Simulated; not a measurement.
# Cr_Al in AlP (F-43m), charge 0

Wanted: the geometry of Cr_Al at charge 0 in AlP (F-43m), and the states that it brings. We take a cell of 250 host atoms with 1 Al taken out and 1 Cr put in.

Method: plane-wave PAW DFT, PBE; relaxation and single points of a defect supercell.

## Step 1: The structure

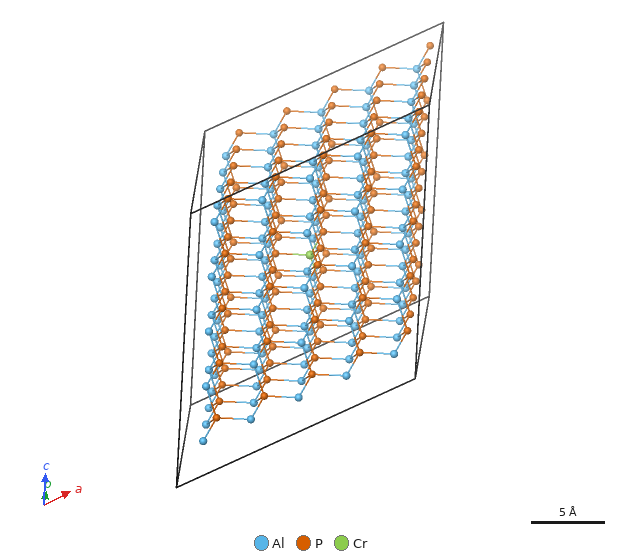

The starting structure, seen slightly off an axis (aluminium blue, phosphorus orange, chromium green).

The cell holds 250 atoms: 124 Al, 125 P and 1 Cr. Cell: a = 19.471 Å, b = 19.471 Å, c = 19.471 Å, α = 60.0°, β = 60.0°, γ = 60.0°. It derives from AlP (space group F-43m). Nearest the centre at fractional (0.400, 0.600, 0.400): Cr135 at 0.00 Å, P134 at 2.38 Å, P126 at 2.38 Å, P86 at 2.38 Å, P136 at 2.38 Å, Al185 at 3.89 Å, Al85 at 3.89 Å, Al95 at 3.89 Å.

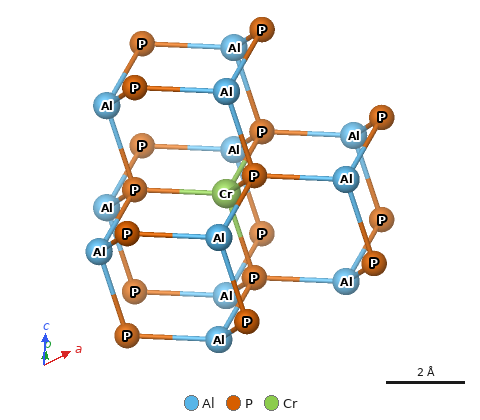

The atoms within 5 Å of the centre.

The host's dielectric constants go in as inputs: 8.12 for the electrons alone, 10.38 with the ions, from a response run on this crystal (DFPT, PBE) at that run's own cell.

The cell's shortest repeat is 19.5 Å.

Spin is on, and the cell's moment is fixed at 3 μB.

## Step 2: Relaxing the atoms, PBE

Each atom starts 0.05 Å or so off its site in a random direction: a symmetric start keeps its symmetry, and would miss off-centre moves and Jahn–Teller distortions. Forces are taken at the zone centre alone. The moment is locked at 3 μB to get this spin state; other moments, where tried, are runs of their own.

Input file q0_M3.relax_smeared/input.yaml:

```yaml
crystal:
  lattice:
    - [0.0, 13.76806345, 13.76806345]
    - [13.76806345, 0.0, 13.76806345]
    - [13.76806345, 13.76806345, 0.0]
  atoms:
    - { symbol: Al, position: [0.0, 0.0, 0.0] }
    - { symbol: P, position: [0.05, 0.05, 0.05] }
[... 33 atom lines left out ...]
    - { symbol: P, position: [0.05, 0.65, 0.45] }
[... 1 atom line left out ...]
    - { symbol: P, position: [0.05, 0.65, 0.65] }
[... 7 atom lines left out ...]
    - { symbol: P, position: [0.05, 0.85, 0.45] }
[... 29 atom lines left out ...]
    - { symbol: P, position: [0.25, 0.45, 0.45] }
    - { symbol: Al, position: [0.2, 0.4, 0.6] }
    - { symbol: P, position: [0.25, 0.45, 0.65] }
[... 5 atom lines left out ...]
    - { symbol: P, position: [0.25, 0.65, 0.25] }
    - { symbol: Al, position: [0.2, 0.6, 0.4] }
    - { symbol: P, position: [0.25, 0.65, 0.45] }
    - { symbol: Al, position: [0.2, 0.6, 0.6] }
    - { symbol: P, position: [0.25, 0.65, 0.65] }
[... 4 atom lines left out ...]
    - { symbol: Al, position: [0.2, 0.8, 0.2] }
    - { symbol: P, position: [0.25, 0.85, 0.25] }
    - { symbol: Al, position: [0.2, 0.8, 0.4] }
    - { symbol: P, position: [0.25, 0.85, 0.45] }
    - { symbol: Al, position: [0.2, 0.8, 0.6] }
[... 18 atom lines left out ...]
    - { symbol: P, position: [0.45, 0.25, 0.45] }
[... 1 atom line left out ...]
    - { symbol: P, position: [0.45, 0.25, 0.65] }
[... 5 atom lines left out ...]
    - { symbol: P, position: [0.45, 0.45, 0.25] }
    - { symbol: Al, position: [0.4, 0.4, 0.4] }
    - { symbol: P, position: [0.45, 0.45, 0.45] }
    - { symbol: Al, position: [0.4, 0.4, 0.6] }
    - { symbol: P, position: [0.45, 0.45, 0.65] }
[... 3 atom lines left out ...]
    - { symbol: P, position: [0.45, 0.65, 0.05] }
    - { symbol: Al, position: [0.4, 0.6, 0.2] }
    - { symbol: P, position: [0.45, 0.65, 0.25] }
    - { symbol: Cr, position: [0.4, 0.6, 0.4], spin: 3.0 }
    - { symbol: P, position: [0.45, 0.65, 0.45] }
    - { symbol: Al, position: [0.4, 0.6, 0.6] }
[... 4 atom lines left out ...]
    - { symbol: P, position: [0.45, 0.85, 0.05] }
    - { symbol: Al, position: [0.4, 0.8, 0.2] }
    - { symbol: P, position: [0.45, 0.85, 0.25] }
    - { symbol: Al, position: [0.4, 0.8, 0.4] }
    - { symbol: P, position: [0.45, 0.85, 0.45] }
[... 19 atom lines left out ...]
    - { symbol: P, position: [0.65, 0.25, 0.45] }
[... 6 atom lines left out ...]
    - { symbol: Al, position: [0.6, 0.4, 0.2] }
    - { symbol: P, position: [0.65, 0.45, 0.25] }
    - { symbol: Al, position: [0.6, 0.4, 0.4] }
    - { symbol: P, position: [0.65, 0.45, 0.45] }
    - { symbol: Al, position: [0.6, 0.4, 0.6] }
[... 4 atom lines left out ...]
    - { symbol: P, position: [0.65, 0.65, 0.05] }
    - { symbol: Al, position: [0.6, 0.6, 0.2] }
    - { symbol: P, position: [0.65, 0.65, 0.25] }
    - { symbol: Al, position: [0.6, 0.6, 0.4] }
[... 7 atom lines left out ...]
    - { symbol: Al, position: [0.6, 0.8, 0.2] }
[... 56 atom lines left out ...]
    - { symbol: P, position: [0.85, 0.85, 0.85] }
  host:
    repeats: [5, 5, 5]
    atoms:
      - { symbol: Al, position: [0.0, 0.0, 0.0] }
      - { symbol: P, position: [0.25, 0.25, 0.25] }
basis:
  ecutwfc: 420
  xc_grid: 2
hamiltonian:
  xc: pbe
kpoints:
  mp_grid: { grid: [1, 1, 1] }
magnetization:
  spin_polarized: true
  initial_magnetization: 3
  spin_locking: { lock_magnetization: hard }
scf:
  occupations: { method: fermi_dirac, width: 0.01 }
  max_iter: 100
output:
  forces: true
  charged_corrections:
    epsilon: 8.12
    static_epsilon: 10.38
    defect_position: [0.4, 0.6, 0.4]
relax:
  f_tol: 0.01
  max_steps: 80
  random_displacement: { amplitude: 0.05, seed: 7 }
checkpoint:
  write: "../q0_M3.relax_smeared.run"
  compress: false
  write_wavefunctions: true
  write_every: 100000
```

On the command line:

```console
dft run input.yaml --threads 4 --pin off --max-ram 18841MiB --backend cpu --events-out ev --progress --plain --runs-dir out
```

Numbers of over 12 decimals in the logs are rounded to 6 here.

The log of the run:

```text
[... repeated set-up lines and file paths are left out, and long positions are rounded to six places ...]
Engine: dft, aarch64-unknown-linux-gnu
Pseudopotentials: kind: paw
Pseudopotential: Al, paw, valence charge 3, recommended cutoff 420 eV (normal), Al.paw
Pseudopotential: P, paw, valence charge 5, recommended cutoff 420 eV (normal), P.paw
Pseudopotential: Cr, paw, valence charge 14, recommended cutoff 420 eV (normal), Cr.paw
Functional definition: PBE
  parameter kappa = 0.804
  parameter beta = 0.066725
  exchange = pbe_x(kappa = kappa, mu = beta*pi^2/3)
  correlation = pbe_c(beta = beta)
Crystal: 250 atoms, lattice volume = 5219.736 Å³
Basis set: ecut = 420 eV, 101987 PW (Γ), exchange–correlation on 270×270×270 points (8 copies of the dense FFT grid, shifted against one another)
Bands: 757, of which v1, the nominal top of the filled ones, is band 506 counted from 1 (505 counted from 0)
Symmetry: 1 space group operations
k-points: 1
Non-local potential: Al, projectors of the file, l = 0: 2, l = 1: 2, l = 2: 1
Non-local potential: P, projectors of the file, l = 0: 2, l = 1: 2, l = 2: 2
Non-local potential: Cr, projectors of the file, l = 0: 3, l = 1: 2, l = 2: 3, l = 3: 1
PAW form: soft (Blöchl's): semilocal exchange-correlation on the pseudo side does not see the compensation charge
PAW one-centre angular grid: Al, 110 points (default); XC on 64 Gauss nodes
PAW one-centre angular grid: P, 110 points (default); XC on 64 Gauss nodes
PAW one-centre angular grid: Cr, 590 points (default); XC on 64 Gauss nodes
Initial density: superposition of atomic densities (chi_scale 0.1, normalization cell)
Starting moments: Σ|m| = 3 μB on 1 of 250 sites
Initial wavefunctions: pseudopotential atomic-orbital guess
Functional: x = pbe(κ = 0.804, μ = 0.219515), c = pbe(β = 0.066725)
SCF iter   1: F=—  HF=-164683.145876 eV  |F-HF|=—  |Δ(HF+E_count)|=         —  Δρ=3.01e-2 (↑3.01e-2 ↓2.37e-2)  dr2=2.06e2  dr2_m=3.04e0  M=3.000 μB ∫|m|=3.260 μB  β_m=0.30  ethr=3.10e-3  ⟨swp⟩=8.0  Hψ=8003  notcnv=0  defer=259
preconditioner: auto → Resta (q_TF=auto, 2.075 Å⁻¹)  ε∞=4.5  [insulator: Δε(μ)=0.037 eV  Ē_g=8.706 eV  σ=0.010 eV  W_gap=0.72  n_scr=748 (ndim 8)  ℏωp=16.3 eV  f_vac=0.000  D(μ)=26.65/eV (n_scr^D=64)  ε∞_Penn≈4.5]
spin=Collinear: Resta preconditioning applied to the charge; magnetization (m = ρ↑ − ρ↓) channel mixes plain (no charge-response kernel on spin).
SCF iter   2: F=—  HF=-164659.910586 eV  |F-HF|=—  |Δ(HF+E_count)|=    2.32e1  Δρ=3.09e-2 (↑2.22e-2 ↓3.09e-2)  dr2=2.35e2  dr2_m=1.60e0  M=3.000 μB ∫|m|=3.267 μB  β_m=0.33  ethr=3.10e-3  ⟨swp⟩=4.0  Hψ=3332  notcnv=0  defer=483
SCF iter   3: F=—  HF=-164657.039128 eV  |F-HF|=—  |Δ(HF+E_count)|=    2.87e0  Δρ=3.17e-2 (↑3.17e-2 ↓1.62e-2)  dr2=1.79e2  dr2_m=4.58e0  M=3.000 μB ∫|m|=3.153 μB  β_m=0.14  ethr=3.10e-3  ⟨swp⟩=4.0  Hψ=3808  notcnv=0  defer=486
SCF iter   4: F=—  HF=-164639.556625 eV  |F-HF|=—  |Δ(HF+E_count)|=    1.75e1  Δρ=1.15e-2 (↑9.53e-3 ↓1.15e-2)  dr2=2.48e1  dr2_m=3.11e-1  M=3.000 μB ∫|m|=3.218 μB  β_m=0.23  ethr=3.10e-3  ⟨swp⟩=8.5  Hψ=3343  notcnv=0  defer=489
SCF iter   5: F=—  HF=-164636.253468 eV  |F-HF|=—  |Δ(HF+E_count)|=    3.30e0  Δρ=7.24e-3 (↑5.26e-3 ↓7.24e-3)  dr2=4.75e0  dr2_m=1.02e0  M=3.000 μB ∫|m|=3.360 μB  β_m=0.61  ethr=2.45e-3  ⟨swp⟩=4.5  Hψ=2557  notcnv=0  defer=489
SCF iter   6: F=—  HF=-164636.586046 eV  |F-HF|=—  |Δ(HF+E_count)|=   3.33e-1  Δρ=4.08e-3 (↑4.08e-3 ↓2.32e-3)  dr2=1.44e0  dr2_m=4.18e-1  M=3.000 μB ∫|m|=3.523 μB  β_m=0.61  ethr=4.69e-4  ⟨swp⟩=4.5  Hψ=2788  notcnv=0  defer=489
SCF iter   7: F=—  HF=-164636.680649 eV  |F-HF|=—  |Δ(HF+E_count)|=   9.46e-2  Δρ=2.88e-3 (↑1.51e-3 ↓2.88e-3)  dr2=7.43e-1  dr2_m=1.82e-1  M=3.000 μB ∫|m|=3.490 μB  β_m=0.80  ethr=1.43e-4  ⟨swp⟩=7.0  Hψ=2089  notcnv=0  defer=490
SCF iter   8: F=—  HF=-164636.652454 eV  |F-HF|=—  |Δ(HF+E_count)|=   2.82e-2  Δρ=2.02e-3 (↑1.95e-3 ↓2.02e-3)  dr2=9.67e-2  dr2_m=1.77e-1  M=3.000 μB ∫|m|=3.526 μB  β_m=0.75  ethr=7.35e-5  ⟨swp⟩=7.0  Hψ=2804  notcnv=0  defer=491
SCF iter   9: F=—  HF=-164636.686387 eV  |F-HF|=—  |Δ(HF+E_count)|=   3.39e-2  Δρ=1.97e-3 (↑1.02e-3 ↓1.97e-3)  dr2=1.01e-1  dr2_m=9.83e-2  M=3.000 μB ∫|m|=3.557 μB  β_m=0.87  ethr=9.56e-6  ⟨swp⟩=11.5  Hψ=3376  notcnv=0  defer=491
SCF iter  10: F=—  HF=-164636.700662 eV  |F-HF|=—  |Δ(HF+E_count)|=   1.43e-2  Δρ=1.66e-3 (↑8.44e-4 ↓1.66e-3)  dr2=6.97e-2  dr2_m=6.95e-2  M=3.000 μB ∫|m|=3.599 μB  β_m=0.45  ethr=9.56e-6  ⟨swp⟩=4.0  Hψ=1674  notcnv=0  defer=494
SCF iter  11: F=—  HF=-164636.720132 eV  |F-HF|=—  |Δ(HF+E_count)|=   1.95e-2  Δρ=8.04e-4 (↑8.04e-4 ↓7.77e-4)  dr2=5.53e-3  dr2_m=2.90e-2  M=3.000 μB ∫|m|=3.685 μB  β_m=0.97  ethr=6.89e-6  ⟨swp⟩=4.0  Hψ=2443  notcnv=0  defer=495
SCF iter  12: F=—  HF=-164636.730774 eV  |F-HF|=—  |Δ(HF+E_count)|=   1.06e-2  Δρ=1.01e-4 (↑1.01e-4 ↓7.56e-5)  dr2=4.12e-3  dr2_m=6.46e-5  M=3.000 μB ∫|m|=3.800 μB  β_m=0.90  ethr=5.47e-7  ⟨swp⟩=8.0  Hψ=3917  notcnv=0  defer=493
SCF iter  13: F=—  HF=-164636.730568 eV  |F-HF|=—  |Δ(HF+E_count)|=   2.06e-4  Δρ=3.93e-5 (↑3.93e-5 ↓2.03e-5)  dr2=1.93e-4  dr2_m=1.26e-5  M=3.000 μB ∫|m|=3.793 μB  β_m=0.91  ethr=4.07e-7  ⟨swp⟩=3.5  Hψ=2062  notcnv=0  defer=492
SCF iter  14: F=—  HF=-164636.732746 eV  |F-HF|=—  |Δ(HF+E_count)|=   2.18e-3  Δρ=2.14e-5 (↑2.14e-5 ↓6.71e-6)  dr2=3.61e-5  dr2_m=5.02e-6  M=3.000 μB ∫|m|=3.792 μB  β_m=0.88  ethr=1.91e-8  ⟨swp⟩=3.5  Hψ=2535  notcnv=0  defer=494
SCF iter  15: F=—  HF=-164636.732749 eV  |F-HF|=—  |Δ(HF+E_count)|=   2.62e-6  Δρ=8.48e-6 (↑8.48e-6 ↓2.85e-6)  dr2=6.34e-6  dr2_m=9.79e-7  M=3.000 μB ∫|m|=3.793 μB  β_m=0.94  ethr=3.57e-9  ⟨swp⟩=3.5  Hψ=2296  notcnv=0  defer=491
SCF iter  16: F=—  HF=-164636.732751 eV  |F-HF|=—  |Δ(HF+E_count)|=   2.58e-6  Δρ=7.56e-6 (↑7.56e-6 ↓1.24e-6)  dr2=2.10e-6  dr2_m=7.31e-7  M=3.000 μB ∫|m|=3.793 μB  β_m=0.97  ethr=2.47e-10  ⟨swp⟩=4.0  Hψ=4091  notcnv=0
SCF iter  17: F=-164636.732751 eV  HF=-164636.732752 eV  |F-HF|=7.20e-7  |Δ(HF+E_count)|=   7.37e-7  Δρ=3.69e-6 (↑3.69e-6 ↓9.01e-7)  dr2=1.06e-6  dr2_m=1.64e-7  M=3.000 μB ∫|m|=3.793 μB  ethr=2.07e-10  ⟨swp⟩=4.5  Hψ=3827  notcnv=0
SCF 1 converged in 17 iterations: F = -164636.732751 eV  dr2 = 1.06e-6
  greatest PAW one-centre occupation: 1.000 electrons in one spin orbital (limit 2), on the Cr atom at site 134 (counted from 0), in its partial waves of l = 0
relax step   1: F+E_penalty+E_count = -164636.73275111 eV  Δ(F+E_penalty+E_count) = +0.000e0 eV  max|allowed force component| = 1.005e0 eV/Å  Δτ_max = 0.0000 Å  (17 SCF iters, dr2 threshold 2.50e-6 eV, accepted)
[... the SCF cycles and remarks between the steps are left out from here to the last step ...]
relax step   2: F+E_penalty+E_count = -164639.98146575 eV  Δ(F+E_penalty+E_count) = -3.249e0 eV  max|allowed force component| = 3.290e-1 eV/Å  Δτ_max = 0.1018 Å  (9 SCF iters, dr2 threshold 6.31e-5 eV, accepted)
relax step   3: F+E_penalty+E_count = -164640.19949222 eV  Δ(F+E_penalty+E_count) = -2.180e-1 eV  max|allowed force component| = 5.668e-1 eV/Å  Δτ_max = 0.1669 Å  (7 SCF iters, dr2 threshold 6.76e-6 eV, accepted)
relax step   4: F+E_penalty+E_count = -164640.30757856 eV  Δ(F+E_penalty+E_count) = -1.081e-1 eV  max|allowed force component| = 4.447e-2 eV/Å  Δτ_max = 0.1316 Å  (6 SCF iters, dr2 threshold 3.44e-5 eV, accepted)
relax step   5: F+E_penalty+E_count = -164640.31175880 eV  Δ(F+E_penalty+E_count) = -4.180e-3 eV  max|allowed force component| = 1.745e-2 eV/Å  Δτ_max = 0.0123 Å  (7 SCF iters, dr2 threshold 1.24e-7 eV, accepted)
SCF iter   1: F=—  HF=-164640.309943 eV  |F-HF|=—  |Δ(HF+E_count)|=         —  Δρ=3.29e-5 (↑3.24e-5 ↓3.29e-5)  dr2=2.56e-4  dr2_m=9.83e-6  M=3.000 μB ∫|m|=3.730 μB  β_m=0.30  ethr=1.88e-7  ⟨swp⟩=4.5  Hψ=3485  notcnv=0  defer=485
SCF iter   2: F=—  HF=-164640.309941 eV  |F-HF|=—  |Δ(HF+E_count)|=   2.18e-6  Δρ=3.76e-5 (↑3.76e-5 ↓1.97e-5)  dr2=1.29e-4  dr2_m=1.30e-5  M=3.000 μB ∫|m|=3.729 μB  β_m=0.34  ethr=2.53e-8  ⟨swp⟩=2.5  Hψ=2731  notcnv=0  defer=485
SCF iter   3: F=—  HF=-164640.309957 eV  |F-HF|=—  |Δ(HF+E_count)|=   1.53e-5  Δρ=2.11e-5 (↑2.11e-5 ↓2.08e-5)  dr2=1.17e-4  dr2_m=2.30e-6  M=3.000 μB ∫|m|=3.730 μB  β_m=0.33  ethr=1.28e-8  ⟨swp⟩=2.5  Hψ=2048  notcnv=0  defer=485
SCF iter   4: F=—  HF=-164640.309944 eV  |F-HF|=—  |Δ(HF+E_count)|=   1.29e-5  Δρ=4.07e-6 (↑4.07e-6 ↓3.06e-6)  dr2=3.45e-6  dr2_m=1.61e-7  M=3.000 μB ∫|m|=3.729 μB  β_m=0.56  ethr=1.15e-8  ⟨swp⟩=2.5  Hψ=2041  notcnv=0  defer=485
SCF iter   5: F=—  HF=-164640.311996 eV  |F-HF|=—  |Δ(HF+E_count)|=   2.05e-3  Δρ=1.08e-6 (↑1.06e-6 ↓1.08e-6)  dr2=1.36e-7  dr2_m=3.07e-8  M=3.000 μB ∫|m|=3.729 μB  β_m=0.68  ethr=3.41e-10  ⟨swp⟩=3.0  Hψ=2261  notcnv=0  defer=485
SCF iter   6: F=-164640.311996 eV  HF=-164640.311996 eV  |F-HF|=4.02e-9  |Δ(HF+E_count)|=   6.26e-8  Δρ=7.34e-7 (↑7.34e-7 ↓3.50e-7)  dr2=2.47e-8  dr2_m=1.03e-8  M=3.000 μB ∫|m|=3.728 μB  ethr=9.89e-12  ⟨swp⟩=4.0  Hψ=4046  notcnv=0
SCF 6 converged in 6 iterations: F = -164640.311996 eV  dr2 = 2.47e-8
relax step   6: F+E_penalty+E_count = -164640.31199628 eV  Δ(F+E_penalty+E_count) = -2.375e-4 eV  max|allowed force component| = 5.315e-3 eV/Å  Δτ_max = 0.0027 Å  (6 SCF iters, accepted)
NSCF: frozen V_eff on 1 k-points
the band table was solved once a step of the walk had ended and its energy, with any forces and stress, was formed, with the checks that follow a solve (7151 applications of the Hamiltonian). They found nothing against the state; [...]
SCF converged after 6 iterations
Stability checked in part: among states of this total moment the steps that led to this state did not find it unstable. No probe was made; neither looks for a lower state of another moment (fixed_total_moment; see scf.lower_state_search)
Magnetization: 3.0000 μB (507.0000 up, 504.0000 down)
Absolute magnetization: 3.7339 μB (∫|ρ↑−ρ↓|, with the PAW one-centre terms)
Spin contamination: 0.1520 ħ² per cell (⟨S²⟩ above its minimum at these occupations)
Per-site moments (μB) at R_I (Å): [(5.211529231633696e-7, 0.983634), (6.269516780795912e-6, 0.983603), (4.785825515095626e-6, 0.983489), [... 247 left out ...]
Free energy (F): -164640.311996 eV
Harris-Foulkes:  -164640.311996 eV  (|F-HF|=4.02e-9)
Internal energy: -164640.311994 eV  (E = F + TS)
E sigma→0 (E₀):  -164640.311995 eV
Entropy (-TS):   -0.000002 eV (-0.000 meV/atom)
Fermi energy:    5.815584 (↑ 5.815584, ↓ 5.720580) eV
--- Per-component energies (eV) ---
  E_band       = 113.434550
  E_kinetic    = 11971.992349
  E_local      = -13729.467809  (includes V_loc(G=0)·N_el)
  E_nonlocal   = 5623.846051
  E_hartree    = 4631.058325
  E_xc         = -12758.825217
  E_vxc        = -11363.065634  (∫ρ·V_xc dr)
  E_paw        = -130334.820418  (= ΣΔE_a)
  E_vpaw       = -1651.993875  (= ΣTr[D̂ρ^β])
  E_aug_tail   = 0.000493  (compensation charges beyond the density's cutoff)
  E_ewald      = -30044.095768
  E_smearing   = -0.000002  (= −TS)
  E_closure    = -0.000000  (closes the sum)
  Σ components = -164640.311996   (vs F -164640.311996, Δ=0.00e0)
--- Forces (eV/Å), atoms counted from 1 ---
  atom   1  Al    -0.00006798    -0.00040135     0.00058665
  atom   2  P     -0.00026902     0.00016753     0.00000438
  [... 82 atoms left out ...]
  atom  85  Al    -0.00187212    -0.00000353    -0.00094063
  atom  86  P     -0.00130345     0.00157618     0.00531521
  [... 38 atoms left out ...]
  atom 125  Al    -0.00099306    -0.00064180    -0.00189512
  atom 126  P      0.00012432    -0.00061987     0.00065744
  [... 6 atoms left out ...]
  atom 133  Al    -0.00114699    -0.00080527    -0.00035462
  atom 134  P      0.00377493     0.00149593    -0.00195873
  atom 135  Cr    -0.00177824    -0.00082152    -0.00018628
  atom 136  P      0.00163316    -0.00252220    -0.00014544
  [... 6 atoms left out ...]
  atom 143  Al     0.00014990     0.00019890     0.00003048
  [... 39 atoms left out ...]
  atom 183  Al    -0.00062617     0.00050287     0.00020645
  [... 67 atoms left out ...]
  max |Σ_I F_I| component: 2.65e-5 eV/Å
--- Band table (eV) ---
  k-point 0 ↑: bands = ["-67.1184", "-38.5809", "-38.4519", "-38.4183", [... 749 left out ...] "10.2034", "10.2036", "10.2056", "10.2059"]
  k-point 0 ↓: bands = ["-64.3254", "-36.0124", "-35.6147", "-35.5771", [... 749 left out ...] "10.2030", "10.2045", "10.2058", "10.2060"]
--- Relaxed structure (6 steps of the walk, 6 accepted, 0 SCFs on fresh bases) ---
  F+E_penalty+E_count = -164640.31199628 eV   max|allowed force component| = 5.315e-3 eV/Å
  atoms:
    - { symbol: Al, position: [2.301455943477206e-5, 0.000119, 8.952689670966916e-5] }
    - { symbol: P, position: [0.050022, 0.050181, 0.050036] }
    [... 82 atoms left out ...]
    - { symbol: Al, position: [0.200177, 0.601330, 0.399853] }
    - { symbol: P, position: [0.248640, 0.655318, 0.448039] }
    [... 38 atoms left out ...]
    - { symbol: Al, position: [0.401307, 0.400456, 0.399911] }
    - { symbol: P, position: [0.455361, 0.448969, 0.448160] }
    [... 6 atoms left out ...]
    - { symbol: Al, position: [0.399671, 0.599763, 0.201436] }
    - { symbol: P, position: [0.448408, 0.648506, 0.254942] }
    - { symbol: Cr, position: [0.396681, 0.596945, 0.403358] }
    - { symbol: P, position: [0.448708, 0.648200, 0.448467] }
    [... 6 atoms left out ...]
    - { symbol: Al, position: [0.398832, 0.799169, 0.201950] }
    [... 39 atoms left out ...]
    - { symbol: Al, position: [0.599102, 0.598861, 0.202057] }
    [... 67 atoms left out ...]
```

It took 33 min on 4 threads of Arm Neoverse V1, shared host; peak memory 12 GiB.

(Continued in part 2 of 2.)

[Logs are printed without paths, hosts, clocks, repeated set-up lines and the standing remarks that a program may print on its own settings, such as how far it seeks lower states.]

[Hosts, paths, dates, database ids (printed as entryN), source tags and the programs' standing remarks are cut or masked in the printed files.]

[A defect's name tells the site on which it was built; relaxed atoms can leave that site.]

[For some hosts the program warned that the k-mesh of the response run may be too coarse for force constants and the static dielectric constant; such warnings are not shown here.]
